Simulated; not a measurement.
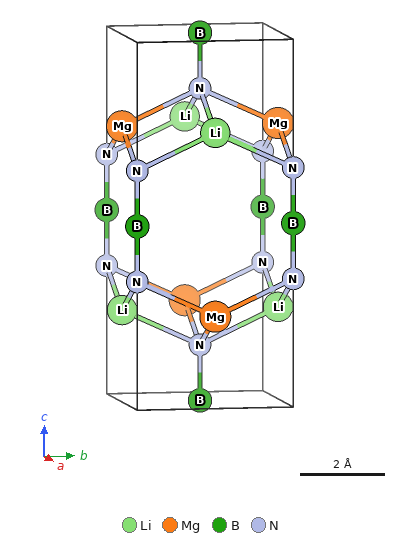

**Figure 1.** The structure (ball-and-stick view of the cell 2 times as large as that of the calculation, set on its symmetry axes, seen slightly off an axis). Near neighbours in the crystal (not all of them lie inside the picture): Li has 4 N at 2.10 Å; Mg has 4 N at 2.10 Å; B has 2 N at 1.34 Å; N has 1 B at 1.34 Å, 2 Li at 2.10 Å and 2 Mg at 2.10 Å.

# Single-point calculation of LiMgBN2

- system: LiMgBN2 (I-4m2, 5 atoms in the cell)
- method: DFT PBEsol, scalar-relativistic, plane waves, PAW, no spin polarisation

The structure derives from a Materials Project entry. Figures and captions count atoms from 1; the log counts them from 0 in places.

Input file:
```yaml
crystal:
  lattice:
    - [-1.909656, 1.909656, 4.443522]
    - [1.909656, -1.909656, 4.443522]
    - [1.909656, 1.909656, -4.443522]
  atoms:
    - { symbol: Li, position: [0.25, 0.75, 0.5] }
    - { symbol: Mg, position: [0.75, 0.25, 0.5] }
    - { symbol: B, position: [0.5, 0.5, 0.0] }
    - { symbol: "N", position: [0.6512635, 0.6512635, 0.0] }
    - { symbol: "N", position: [0.3487365, 0.3487365, 0.0] }
basis:
  ecutwfc: 420
kpoints:
  mp_grid: { grid: [12, 12, 12] }
hamiltonian:
  xc: pbesol
scf:
  occupations: { method: gaussian, width: 0.05 }
output:
  forces: true
  stress: true
  eigenvalues: true
```

Machine: 1 thread of an Arm (aarch64) CPU, shared host.

Command:
```bash
dft run input.yaml --threads 1 --pin off --max-ram 1228MiB --backend cpu --events-out ev --progress --plain --runs-dir out
```

Output:
```
Engine: dft, aarch64-unknown-linux-gnu
Pseudopotentials: kind: paw
Pseudopotential: Li, paw, valence charge 3, recommended cutoff 420 eV (normal), Li.paw
Pseudopotential: Mg, paw, valence charge 10, recommended cutoff 420 eV (normal), Mg.paw
Pseudopotential: B, paw, valence charge 3, recommended cutoff 420 eV (normal), B.paw
Pseudopotential: N, paw, valence charge 5, recommended cutoff 420 eV (normal), N.paw
Functional definition: PBEsol
  exchange = pbesol_x
  correlation = pbesol_c
Crystal: 5 atoms, lattice volume = 64.818 Å³
Basis set: ecut = 420 eV, 1283 PW (Γ), exchange–correlation on 72×72×72 points (8 copies of the dense FFT grid, shifted against one another)
Bands: 18, of which v1, the nominal top of the filled ones, is band 13 counted from 1 (12 counted from 0)
Symmetry: 8 space group operations
Space group: I-4m2 (ITA 119), of the structure as read, at distance tolerance 4.0e-5 Å
k-points: 163 of 1728 (time reversal used)
Non-local potential: Li, projectors of the file, l = 0: 3, l = 1: 2, l = 2: 1
Non-local potential: Mg, projectors of the file, l = 0: 3, l = 1: 2, l = 2: 1
Non-local potential: B, projectors of the file, l = 0: 2, l = 1: 2, l = 2: 1
Non-local potential: N, projectors of the file, l = 0: 2, l = 1: 2, l = 2: 1
PAW form: soft (Blöchl's): semilocal exchange-correlation on the pseudo side does not see the compensation charge
PAW frozen core: Mg, regenerated for the run's functional, and the local potential with it (the file was generated under x = pbe(κ = 0.804, μ = 0.2195149727645171), c = pbe(β = 0.06672455060314922))
PAW frozen core: B, regenerated for the run's functional, and the local potential with it (the file was generated under x = pbe(κ = 0.804, μ = 0.2195149727645171), c = pbe(β = 0.06672455060314922))
PAW frozen core: N, regenerated for the run's functional, and the local potential with it (the file was generated under x = pbe(κ = 0.804, μ = 0.2195149727645171), c = pbe(β = 0.06672455060314922))
PAW one-centre angular grid: Li, 110 points (default); XC on 64 Gauss nodes
PAW one-centre angular grid: Mg, 110 points (default); XC on 64 Gauss nodes
PAW one-centre angular grid: B, 110 points (default); XC on 64 Gauss nodes
PAW one-centre angular grid: N, 110 points (default); XC on 64 Gauss nodes
Initial density: superposition of atomic densities (neutral atoms: chi_scale 0, normalization atom), corrected by the library's trained network
Initial wavefunctions: pseudopotential atomic-orbital guess
Functional: x = pbesol(κ = 0.804, μ = 0.12345679012345678), c = pbesol(β = 0.046)
SCF iter   1: F=—  HF=-3029.387126 eV  |F-HF|=—  |Δ(HF+E_count)|=         —  Δρ=8.84e-3  dr2=5.38e-2  ethr=1.77e-3  ⟨swp⟩=6.0  Hψ=15383  notcnv=0
preconditioner: auto → none  [insulator: Δε(μ)=2.305 eV  Ē_g=11.974 eV  σ=0.050 eV  W_gap=1.00  n_scr=14 (ndim 8)  ℏωp=18.4 eV  f_vac=0.112  D(μ)=0.00/eV (n_scr^D=0)  ε∞_Penn≈3.4]
SCF iter   2: F=—  HF=-3029.376125 eV  |F-HF|=—  |Δ(HF+E_count)|=   1.10e-2  Δρ=4.37e-3  dr2=1.20e-2  ethr=2.07e-4  ⟨swp⟩=2.0  Hψ=6053  notcnv=0  defer=163
SCF iter   3: F=—  HF=-3029.373204 eV  |F-HF|=—  |Δ(HF+E_count)|=   2.92e-3  Δρ=7.79e-4  dr2=2.83e-4  ethr=4.62e-5  ⟨swp⟩=2.0  Hψ=4585  notcnv=0
automatic band count: iteration 3 solves 17 bands in place of 18: the levels show a gap, and the empty bands left out lie too high to hold charge; the band table lists the bands solved (type scf.n_extra_bands for more)
SCF iter   4: F=—  HF=-3029.373559 eV  |F-HF|=—  |Δ(HF+E_count)|=   3.55e-4  Δρ=2.79e-4  dr2=4.24e-5  ethr=1.09e-6  ⟨swp⟩=2.0  Hψ=4727  notcnv=0
SCF iter   5: F=—  HF=-3029.373702 eV  |F-HF|=—  |Δ(HF+E_count)|=   1.42e-4  Δρ=6.10e-5  dr2=2.48e-6  ethr=1.63e-7  ⟨swp⟩=2.0  Hψ=4652  notcnv=0
SCF iter   6: F=-3029.373716 eV  HF=-3029.373716 eV  |F-HF|=2.98e-7  |Δ(HF+E_count)|=   1.46e-5  Δρ=7.71e-6  dr2=5.71e-8  ethr=3.85e-10  ⟨swp⟩=5.3  Hψ=14709  notcnv=0
SCF 1 converged in 6 iterations: F = -3029.373716 eV  dr2 = 5.71e-8
  greatest PAW one-centre occupation: 1.000 electrons in one spin orbital (limit 2), on the Mg atom at site 1 (counted from 0), in its partial waves of l = 0
```

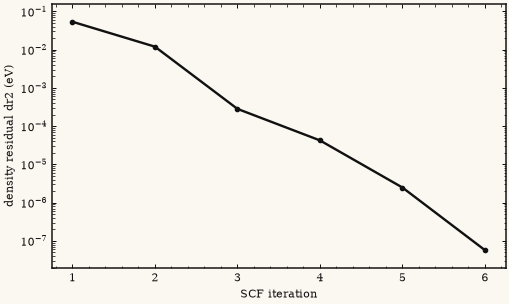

**Figure 2.** Convergence of the self-consistent field: density residual dr2 against the SCF iteration. The residual falls at every step.

```
SCF converged after 6 iterations
Free energy (F): -3029.373716 eV
Harris-Foulkes:  -3029.373716 eV  (|F-HF|=2.98e-7)
Internal energy: -3029.373716 eV  (E = F + TS)
E sigma→0 (E₀):  -3029.373716 eV
Fermi energy:    4.260642 eV
--- Per-component energies (eV) ---
  E_band       = -479.056929
  E_kinetic    = 408.486972
  E_local      = -2621.516788  (includes V_loc(G=0)·N_el)
  E_nonlocal   = 167.490618
  E_hartree    = 943.112635
  E_xc         = -190.131477
  E_vxc        = -240.707233  (∫ρ·V_xc dr)
  E_paw        = -621.354897  (= ΣΔE_a)
  E_vpaw       = -79.033050  (= ΣTr[D̂ρ^β])
  E_aug_tail   = 0.000216  (compensation charges beyond the density's cutoff)
  E_ewald      = -1115.590766
  E_core_change = 0.129771  (= ΣΔE_core)
  E_smearing   = -0.000000  (= −TS)
  E_closure    = -0.000000  (closes the sum)
  Σ components = -3029.373716   (vs F -3029.373716, Δ=0.00e0)
--- Forces (eV/Å), atoms counted from 1 ---
  atom   1  Li     0.00000000     0.00000000     0.00000000
  atom   2  Mg    -0.00000000     0.00000000     0.00000000
  atom   3  B     -0.00000000     0.00000000     0.00000000
  atom   4  N      0.00000000     0.00000000     0.11523288
  atom   5  N     -0.00000000     0.00000000    -0.11523288
  max |Σ_I F_I| component: 4.16e-17 eV/Å
--- Stress (GPa, compression-positive) ---
       -2.061060       0.000000      -0.000000
        0.000000      -2.061060       0.000000
       -0.000000       0.000000      -1.372382
  P = ⅓ Tr σ = -1.8315 GPa (-18.315 kbar)
--- Band table (eV; the first three rows and the last of 163) ---
  k-point 0: bands = ["-70.0604", "-39.8458", "-37.0627", "-36.9831", "-36.9831", "-11.2585", "-10.2289", "-1.7281", "0.5291", "0.9024", "0.9024", "1.6537", "1.6537", "5.4955", "8.9615", "10.8414", "10.8414"]
  k-point 1: bands = ["-70.0604", "-39.8457", "-37.0626", "-36.9834", "-36.9833", "-11.2298", "-10.2353", "-1.7086", "0.3855", "0.7366", "0.8466", "1.6110", "1.7963", "5.8188", "9.1626", "10.4604", "10.5814"]
  k-point 2: bands = ["-70.0604", "-39.8455", "-37.0626", "-36.9840", "-36.9838", "-11.1502", "-10.2532", "-1.6545", "0.1327", "0.3680", "0.6803", "1.4988", "2.0641", "6.5975", "9.6957", "10.0398", "10.1664"]
  k-point 162: bands = ["-70.0604", "-39.8457", "-37.0627", "-36.9831", "-36.9831", "-10.8356", "-10.7124", "-0.9529", "-0.6099", "0.1025", "0.1025", "3.0250", "3.0250", "6.4145", "9.2758", "9.5416", "9.5416"]
```

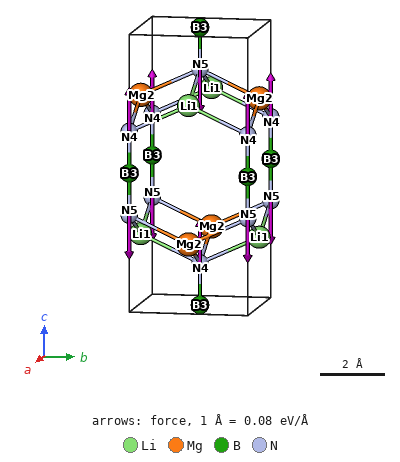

**Figure 3.** Forces on the atoms as pink arrows (ball-and-stick view of the cell 2 times as large as that of the calculation, set on its symmetry axes, seen slightly off an axis; atoms are numbered from 1 in the order of the input). The largest act on N4, N5 (0.12 eV/Å). The geometry is not a stationary point of this energy.

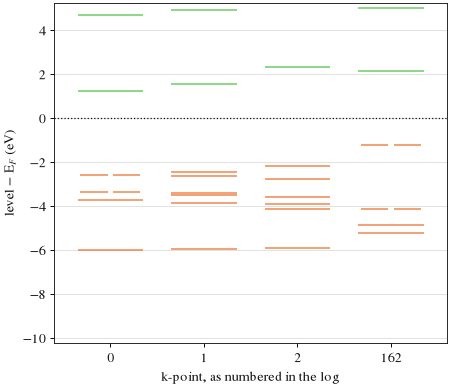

**Figure 4.** Kohn–Sham levels near the Fermi level (dotted) at the few k-points that the log prints; levels within 0.02 eV of each other stand side by side. Among these points the highest filled and lowest empty levels are 2.47 eV apart, which is the gap on the mesh.

Results in brief:

```tsv
quantity	value
outcome	converged
space group (tolerance 0.01 Å)	I-4m2 (119)
electrons treated	26
free energy	−3029.3737 eV
Fermi energy	4.261 eV
gap on the k-point mesh	2.47 eV
pressure	−1.83 GPa
largest force (length of the vector)	0.115 eV/Å
wall time	22 s
peak memory	0.48 GiB
```
